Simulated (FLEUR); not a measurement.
## Collinear magnetic orders of HRh with FLEUR

Wanted: the moments of HRh and the energy of each order that was tried.

Main program and level: FLEUR MaX-R8.1; PBE; all-electron FLAPW, Dirac cores, scalar-relativistic bands.

### 1. The starting structure

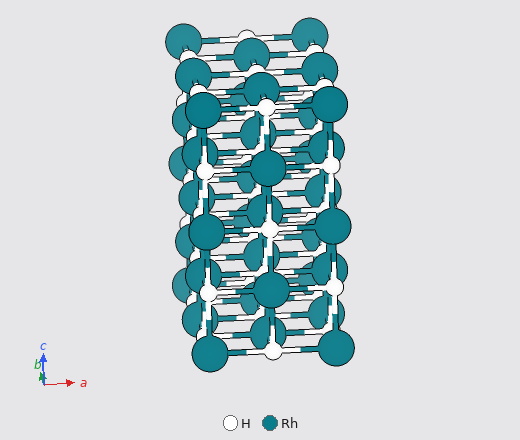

Start, viewed slightly off an axis; hydrogen white, rhodium blue. 1×2×2 cells are drawn. This picture shows the conventional cell, with its axes. Some periodic images of atoms are drawn too.

As a file:

```xyz
2
Lattice="0.0000 2.0125 2.0125 2.0125 0.0000 2.0125 2.0125 2.0125 0.0000" Properties=species:S:1:pos:R:3 pbc="T T T"
H     2.0125    2.0125    2.0125
Rh    0.0000    0.0000    0.0000
```

The cell comes from a database of computed structures and need not be the stable phase.

### 2. Run 1 (ferro +)

The parallel start is the test of whether parallel moments hold.

inpgen writes inp.xml from crystal.txt; cutoffs, mixing, functional, smearing and local orbitals are then set in the file. The k list default-1 (kpts.xml, not shown) is a Γ-centred 12×12×12 mesh; where the ranks do not divide the number of points, some are split in two of half the weight.

File inp.xml:

```
<?xml version="1.0" encoding="UTF-8" standalone="no"?>
<fleurInput fleurInputVersion="0.39">
   <comment>
      HRh
   </comment>
   <calculationSetup>
      <cutoffs Kmax="4.02" Gmax="12.1" GmaxXC="12.1" numbands="0"/>
      <scfLoop itmax="90" minDistance="0.00002" maxIterBroyd="15" imix="Anderson" alpha="0.05" precondParam="0.0" spinf="2.0" sdNocoIR="T"/>
      <coreElectrons ctail="T" frcor="F" kcrel="0" coretail_lmax="0"/>
      <xcFunctional name="pbe" relativisticCorrections="F"/>
      <magnetism jspins="2"/>
      <soc l_soc="F" theta="0.0" phi="0.0" spav="F"/>
      <expertModes spex="0" secvar="F"/>
      <geometryOptimization l_f="F" forcealpha="1.0" forcemix="BFGS" epsdisp="0.00001" epsforce="0.00001"/>
      <ldaU l_linMix="F" mixParam="0.05" spinf="1.0"/>
   </calculationSetup>
   <cell>
      <bzIntegration valenceElectrons="16.0" mode="hist" fermiSmearingEnergy="0.00293995">
         <kPointListSelection listName="default-1"/>
         <xi:include xmlns:xi="http://www.w3.org/2001/XInclude" href="kpts.xml"> </xi:include>
      </bzIntegration>
      <xi:include xmlns:xi="http://www.w3.org/2001/XInclude" href="sym.xml"> </xi:include>
      <bulkLattice scale="1.0">
         <bravaisMatrix>
            <row-1>    0.0000000000000000     3.8030339181432549     3.8030339181432549</row-1>
            <row-2>    3.8030339181432549     0.0000000000000000     3.8030339181432549</row-2>
            <row-3>    3.8030339181432549     3.8030339181432549     0.0000000000000000</row-3>
         </bravaisMatrix>
      </bulkLattice>
   </cell>
   <atomSpecies>
      <species name="Hydrogen (H)" element="H" atomicNumber="1">
         <mtSphere radius="1.12" gridPoints="371" logIncrement="0.022"/>
         <atomicCutoffs lmax="6" lnonsphr="4"/>
         <electronConfig flipSpins="F">
            <coreConfig></coreConfig>
            <valenceConfig>(1s1/2)</valenceConfig>
            <stateOccupation state="(1s1/2)" spinUp="0.500000" spinDown="0.500000"/>
         </electronConfig>
         <energyParameters s="1" p="2" d="3" f="4"/>
      </species>
      <species name="Rhodium (R1.001" element="Rh" atomicNumber="45">
         <mtSphere radius="2.58" gridPoints="853" logIncrement="0.015"/>
         <atomicCutoffs lmax="10" lnonsphr="8"/>
         <electronConfig flipSpins="F">
            <coreConfig>(1s1/2) (2s1/2) (2p1/2) (2p3/2) (3s1/2) (3p1/2) (3p3/2) (4s1/2) (3d3/2) (3d5/2)</coreConfig>
            <valenceConfig>(4p1/2) (4p3/2) (5s1/2) (4d3/2) (4d5/2)</valenceConfig>
            <stateOccupation state="(5s1/2)" spinUp="0.5" spinDown="0.5"/>
            <stateOccupation state="(4d3/2)" spinUp="1.6" spinDown="1.6"/>
            <stateOccupation state="(4d5/2)" spinUp="2.9005" spinDown="1.8995"/>
         </electronConfig>
         <energyParameters s="5" p="5" d="4" f="4"/>
         <lo type="SCLO" l="1" n="4" eDeriv="0"/>
      </species>
   </atomSpecies>
   <atomGroups>
      <atomGroup species="Hydrogen (H)">
         <relPos label="                   1">1.000/2.000 1.000/2.000 1.000/2.000</relPos>
         <force calculate="T" relaxXYZ="TTT"/>
      </atomGroup>
      <atomGroup species="Rhodium (R1.001">
         <relPos label="                   2">.0000000000 .0000000000 .0000000000</relPos>
         <force calculate="T" relaxXYZ="TTT"/>
      </atomGroup>
   </atomGroups>
   <output dos="F" band="F" slice="F">
      <bandDOS minEnergy="-.5*Htr" maxEnergy="0.5*Htr" sigma="0.015" storeEVData="T"/>
      <plotting iplot="0" polar="F">
         <plot TwoD="T" vec1="  1.0  0.0  0.0" vec2="  0.0  1.0  0.0" vec3="  0.0  0.0  1.0" zero="  0.0  0.0  0.0" file="plot"/>
      </plotting>
      <moessbauerParams electricFieldGradient="F" isomerShift="F" coreHyperfine="F" valenceHyperfine="F"/>
   </output>
</fleurInput>
```

File crystal.txt:

```
HRh
&input film=F cartesian=F /
0.00000000000  2.01247888180  2.01247888180
2.01247888180  0.00000000000  2.01247888180
2.01247888180  2.01247888180  0.00000000000
1.8897261246
1.0 1.0 1.0

2
1 0.50000000000  0.50000000000  0.50000000000
45 0.00000000000  0.00000000000  0.00000000000 : 1.001

&kpt div1=12 div2=12 div3=12 gamma=T /
```

Started as:

```console
> OMP_NUM_THREADS=1 inpgen -f crystal.txt > inpgen.log  # inp.xml is then edited as shown
> OMP_NUM_THREADS=1 mpirun -n 4 fleur_MPI > fleur.log
```

The program printed:

```text
Welcome to FLEUR        (www.flapw.de)
      MaX-Release 8.1          (www.max-centre.eu)

 ========== k-point set info ==========
 Selected k-point list: default-1
 k-point list type: mesh
 12 x 12 x 12
 Number of k points: 72

 ------------Calculation Setup---------------------------
 Number of MPI-tasks      :            4
 Number of PE/node        :            4
 Number of OMP-threads    :            1
 k-points in parallel     :            4
 pe's per k-point         :            1
 No of k-point loops      :           18
 Eigenvalue solver        :       lapack
 Number of basis functions:          135
 Approximate size of matrices (H+S) per k-point:         0.000 GB
 --------------------------------------------------------
Nuclear radius smaller than smallest radial mesh point for atom type 1 -- skipping its core isomer shift
 Iteration:     1   Distance:      15.16791236 me/bohr^3
Nuclear radius smaller than smallest radial mesh point for atom type 1 -- skipping its core isomer shift
 Iteration:     2   Distance:      12.96450666 me/bohr^3
Nuclear radius smaller than smallest radial mesh point for atom type 1 -- skipping its core isomer shift
 Iteration:     3   Distance:       3.93755330 me/bohr^3
Nuclear radius smaller than smallest radial mesh point for atom type 1 -- skipping its core isomer shift
 Iteration:     4   Distance:       2.95480384 me/bohr^3
Nuclear radius smaller than smallest radial mesh point for atom type 1 -- skipping its core isomer shift
 Iteration:     5   Distance:       2.09747020 me/bohr^3
Nuclear radius smaller than smallest radial mesh point for atom type 1 -- skipping its core isomer shift
 Iteration:     6   Distance:       1.67989656 me/bohr^3
Nuclear radius smaller than smallest radial mesh point for atom type 1 -- skipping its core isomer shift
 Iteration:     7   Distance:       1.56288759 me/bohr^3
Nuclear radius smaller than smallest radial mesh point for atom type 1 -- skipping its core isomer shift
 Iteration:     8   Distance:       1.04463690 me/bohr^3
Nuclear radius smaller than smallest radial mesh point for atom type 1 -- skipping its core isomer shift
 Iteration:     9   Distance:       0.97591041 me/bohr^3
Nuclear radius smaller than smallest radial mesh point for atom type 1 -- skipping its core isomer shift
 Iteration:    10   Distance:       0.46563083 me/bohr^3
Nuclear radius smaller than smallest radial mesh point for atom type 1 -- skipping its core isomer shift
 Iteration:    11   Distance:       0.47034136 me/bohr^3
Nuclear radius smaller than smallest radial mesh point for atom type 1 -- skipping its core isomer shift
 Iteration:    12   Distance:       0.19867428 me/bohr^3
Nuclear radius smaller than smallest radial mesh point for atom type 1 -- skipping its core isomer shift
 Iteration:    13   Distance:       0.20202280 me/bohr^3
Nuclear radius smaller than smallest radial mesh point for atom type 1 -- skipping its core isomer shift
 Iteration:    14   Distance:       0.19890026 me/bohr^3
Nuclear radius smaller than smallest radial mesh point for atom type 1 -- skipping its core isomer shift
 Iteration:    15   Distance:       0.01802226 me/bohr^3
Nuclear radius smaller than smallest radial mesh point for atom type 1 -- skipping its core isomer shift
 Iteration:    16   Distance:       0.01783372 me/bohr^3
Nuclear radius smaller than smallest radial mesh point for atom type 1 -- skipping its core isomer shift
 Iteration:    17   Distance:       0.01541084 me/bohr^3
Nuclear radius smaller than smallest radial mesh point for atom type 1 -- skipping its core isomer shift
 Iteration:    18   Distance:       0.01388975 me/bohr^3
Nuclear radius smaller than smallest radial mesh point for atom type 1 -- skipping its core isomer shift
 Iteration:    19   Distance:       0.00942294 me/bohr^3
Nuclear radius smaller than smallest radial mesh point for atom type 1 -- skipping its core isomer shift
 Iteration:    20   Distance:       0.00832192 me/bohr^3
Nuclear radius smaller than smallest radial mesh point for atom type 1 -- skipping its core isomer shift
 Iteration:    21   Distance:       0.00322985 me/bohr^3
Nuclear radius smaller than smallest radial mesh point for atom type 1 -- skipping its core isomer shift
 Iteration:    22   Distance:       0.00094290 me/bohr^3
Nuclear radius smaller than smallest radial mesh point for atom type 1 -- skipping its core isomer shift
 Iteration:    23   Distance:       0.00056260 me/bohr^3
Nuclear radius smaller than smallest radial mesh point for atom type 1 -- skipping its core isomer shift
 Iteration:    24   Distance:       0.00019954 me/bohr^3
Nuclear radius smaller than smallest radial mesh point for atom type 1 -- skipping its core isomer shift
 Iteration:    25   Distance:       0.00010284 me/bohr^3
Nuclear radius smaller than smallest radial mesh point for atom type 1 -- skipping its core isomer shift
 Iteration:    26   Distance:       0.00001018 me/bohr^3

 ********************************************************************
 Run finished successfully
 Stop message:
   all done
 ********************************************************************

--- out.xml (last complete iteration) ---
<iteration numberForCurrentRun="   26" overallNumber="   26">
         <energyParameters units="Htr">
            <atomicEP atomType="1" spin="1" branch="1s" branchLowest="-9.99" branchHighest="2.49" value="0.1446040792"/>
            <atomicEP atomType="1" spin="1" branch="2p" branchLowest="-9.99" branchHighest="7.24" value="0.4221138636"/>
            <atomicEP atomType="1" spin="1" branch="3d" branchLowest="-9.99" branchHighest="12.63" value="0.5995183775"/>
            <atomicEP atomType="1" spin="1" branch="4f" branchLowest="-9.99" branchHighest="18.96" value="0.7588415471"/>
            <atomicEP atomType="2" spin="1" branch="5s" branchLowest="-2.45" branchHighest="1.68" value="0.2865213445"/>
            <atomicEP atomType="2" spin="1" branch="5p" branchLowest="-1.25" branchHighest="2.31" value="0.4157666367"/>
            <atomicEP atomType="2" spin="1" branch="4d" branchLowest="-10.47" branchHighest="0.52" value="0.3376986647"/>
            <atomicEP atomType="2" spin="1" branch="4f" branchLowest="-9.99" branchHighest="2.29" value="0.7061948236"/>
            <loAtomicEP atomType="2" spin="1" branch="4p" branchLowest="-17.16" branchHighest="-1.25" value="-1.2771100608"/>
            <atomicEP atomType="1" spin="2" branch="1s" branchLowest="-9.99" branchHighest="2.49" value="0.1446041032"/>
            <atomicEP atomType="1" spin="2" branch="2p" branchLowest="-9.99" branchHighest="7.24" value="0.4221138858"/>
            <atomicEP atomType="1" spin="2" branch="3d" branchLowest="-9.99" branchHighest="12.63" value="0.5995183996"/>
            <atomicEP atomType="1" spin="2" branch="4f" branchLowest="-9.99" branchHighest="18.96" value="0.7588415692"/>
            <atomicEP atomType="2" spin="2" branch="5s" branchLowest="-2.45" branchHighest="1.68" value="0.2865212167"/>
            <atomicEP atomType="2" spin="2" branch="5p" branchLowest="-1.25" branchHighest="2.31" value="0.4157664965"/>
            <atomicEP atomType="2" spin="2" branch="4d" branchLowest="-10.47" branchHighest="0.52" value="0.3376985484"/>
            <atomicEP atomType="2" spin="2" branch="4f" branchLowest="-9.99" branchHighest="2.29" value="0.7061946740"/>
            <loAtomicEP atomType="2" spin="2" branch="4p" branchLowest="-17.16" branchHighest="-1.25" value="-1.2771101766"/>
         </energyParameters>
         <bandgap value="0.0005607809" units="eV"/>
         <sumValenceSingleParticleEnergies value="-4.6187838284" units="Htr"/>
         <FermiEnergy value="0.4325326678" units="Htr"/>
         <valenceDensity>
            <mtCharges spin="1">
               <mtCharge atomType="1" total="0.2556332" s="0.2333820" p="0.0201687" d="0.0018750" f="0.0001873"/>
               <mtCharge atomType="2" total="7.0916721" s="0.1775738" p="3.2088312" d="3.6594488" f="0.0357542"/>
            </mtCharges>
            <mtCharges spin="2">
               <mtCharge atomType="1" total="0.2556332" s="0.2333820" p="0.0201687" d="0.0018750" f="0.0001873"/>
               <mtCharge atomType="2" total="7.0916756" s="0.1775738" p="3.2088312" d="3.6594524" f="0.0357542"/>
            </mtCharges>
            <spinDependentCharge spin="1" total="7.9999983" interstitial="0.6526930" mtSpheres="7.3473053"/>
            <spinDependentCharge spin="2" total="8.0000017" interstitial="0.6526929" mtSpheres="7.3473088"/>
            <totalCharge value="16.0000000000"/>
         </valenceDensity>
         <coreStates atomType="     1" atomicNumber="  1" spin="1" kinEnergy="      0.0000000000" eigValSum="      0.0000000000" lostElectrons=" 0.000000">
         </coreStates>
         <coreStates atomType="     1" atomicNumber="  1" spin="2" kinEnergy="      0.0000000000" eigValSum="      0.0000000000" lostElectrons=" 0.000000">
         </coreStates>
         <coreStates atomType="     2" atomicNumber=" 45" spin="1" kinEnergy="   2433.3088846264" eigValSum="  -1423.7257053763" lostElectrons=" 0.000657">
            <state n="1" l="0" j="0.5" energy="-845.6372266865" weight="1.0000000000"/>
            <state n="2" l="0" j="0.5" energy="-122.0829433985" weight="1.0000000000"/>
            <state n="2" l="1" j="0.5" energy="-112.9879799401" weight="1.0000000000"/>
            <state n="2" l="1" j="1.5" energy="-107.6733177957" weight="2.0000000000"/>
            <state n="3" l="0" j="0.5" energy="-21.3471896838" weight="1.0000000000"/>
            <state n="3" l="1" j="0.5" energy="-17.7882108283" weight="1.0000000000"/>
            <state n="3" l="1" j="1.5" energy="-16.8738055882" weight="2.0000000000"/>
            <state n="4" l="0" j="0.5" energy="-2.4527220014" weight="1.0000000000"/>
            <state n="3" l="2" j="1.5" energy="-10.5752469814" weight="2.0000000000"/>
            <state n="3" l="2" j="2.5" energy="-10.3948973691" weight="3.0000000000"/>
         </coreStates>
         <coreStates atomType="     2" atomicNumber=" 45" spin="2" kinEnergy="   2433.3088843800" eigValSum="  -1423.7257057524" lostElectrons=" 0.000657">
            <state n="1" l="0" j="0.5" energy="-845.6372266862" weight="1.0000000000"/>
            <state n="2" l="0" j="0.5" energy="-122.0829434247" weight="1.0000000000"/>
            <state n="2" l="1" j="0.5" energy="-112.9879799588" weight="1.0000000000"/>
            <state n="2" l="1" j="1.5" energy="-107.6733178159" weight="2.0000000000"/>
            <state n="3" l="0" j="0.5" energy="-21.3471896971" weight="1.0000000000"/>
            <state n="3" l="1" j="0.5" energy="-17.7882108439" weight="1.0000000000"/>
            <state n="3" l="1" j="1.5" energy="-16.8738056032" weight="2.0000000000"/>
            <state n="4" l="0" j="0.5" energy="-2.4527221139" weight="1.0000000000"/>
            <state n="3" l="2" j="1.5" energy="-10.5752470053" weight="2.0000000000"/>
            <state n="3" l="2" j="2.5" energy="-10.3948973929" weight="3.0000000000"/>
         </coreStates>
         <allElectronCharges>
            <spinDependentCharge spin="1" total="22.9999983" interstitial="0.6532844" mtSpheres="22.3467139"/>
            <spinDependentCharge spin="2" total="23.0000017" interstitial="0.6532843" mtSpheres="22.3467174"/>
            <totalCharge value="45.9999999797"/>
         </allElectronCharges>
         <magneticMomentsInMTSpheres units="muBohr">
            <globalMagMoment atomType="1" vec="0.00000   0.00000   0.00000"/>
            <localMagMoment atomType="1" vec="0.00000   0.00000   0.00000"/>
            <globalMagMoment atomType="2" vec="0.00000   0.00000   0.00000"/>
            <localMagMoment atomType="2" vec="0.00000   0.00000   0.00000"/>
         </magneticMomentsInMTSpheres>
         <moessbauerParams unitsHFF="kG" unitsIS="e/bohr^3" unitsEFG="Htr/bohr^2">
         </moessbauerParams>
         <totalEnergy value="    -4785.8480348731" units="Htr">
            <sumOfEigenvalues value="    -2852.0701949571">
               <coreElectrons value="-2847.4514111288"/>
               <valenceElectrons value="-4.6187838284"/>
            </sumOfEigenvalues>
            <densityCoulombPotentialIntegral value="-7659.1697256086"/>
            <densityEffectivePotentialIntegral value="-7840.9156599389"/>
            <chargeDenXCDenIntegral value="-139.3558305959"/>
            <FockExchangeEnergyValence value="0.0000000000"/>
            <FockExchangeEnergyCore value="0.0000000000"/>
            <atomTypeDependentContributions atomType="1">
               <electronNucleiInteractionDifferentMTs value="0.4061570211"/>
               <MadelungTerm value="-0.3822847278"/>
            </atomTypeDependentContributions>
            <atomTypeDependentContributions atomType="2">
               <electronNucleiInteractionDifferentMTs value="5788.3930169933"/>
               <MadelungTerm value="-16.5713477126"/>
            </atomTypeDependentContributions>
            <tkbTimesEntropy value="0.0016675507"/>
            <freeEnergy value="-4785.8497024239"/>
            <extrapolationTo0K value="-4785.8488686485"/>
         </totalEnergy>
         <densityConvergence units="me/bohr^3">
            <chargeDensity spin="1" distance="0.0000054301"/>
            <chargeDensity spin="2" distance="0.0000066080"/>
            <overallChargeDensity distance="0.0000101825"/>
            <spinDensity distance="0.0000065285"/>
         </densityConvergence>
      </iteration>
```

Wall time 14 s (4 MPI ranks of Intel Xeon Platinum 8559C (Emerald Rapids), shared host); peak memory 0.24 GiB; 55 s of CPU time.

The spin moment in the muffin-tin sphere vanishes on all atoms.

This step gave:

```yaml
free_energy: -130229.6048 eV
program_s_band_gap_on_this_mesh_in_a_metal_only_a_level_spacing: 5.61e-4 eV
final_state: non-magnetic
```

After 26 cycles the seed has died away: no moment is left.

(Part 1 of 3 ends here.)

[Logs and program files are shortened in this print: banners, set-up blocks, solver, clock and traceback lines can be left out without a mark of their own.]

[Logs are printed without paths, hosts, clocks, repeated set-up lines and the standing remarks that a program may print on its own settings, such as how far it seeks lower states.]

[Hosts, paths, dates, database ids (printed as entryN), source tags and the programs' standing remarks are cut or masked in the printed files.]

[Where a cell is said to come from a database of computed structures, the database is the Materials Project.]
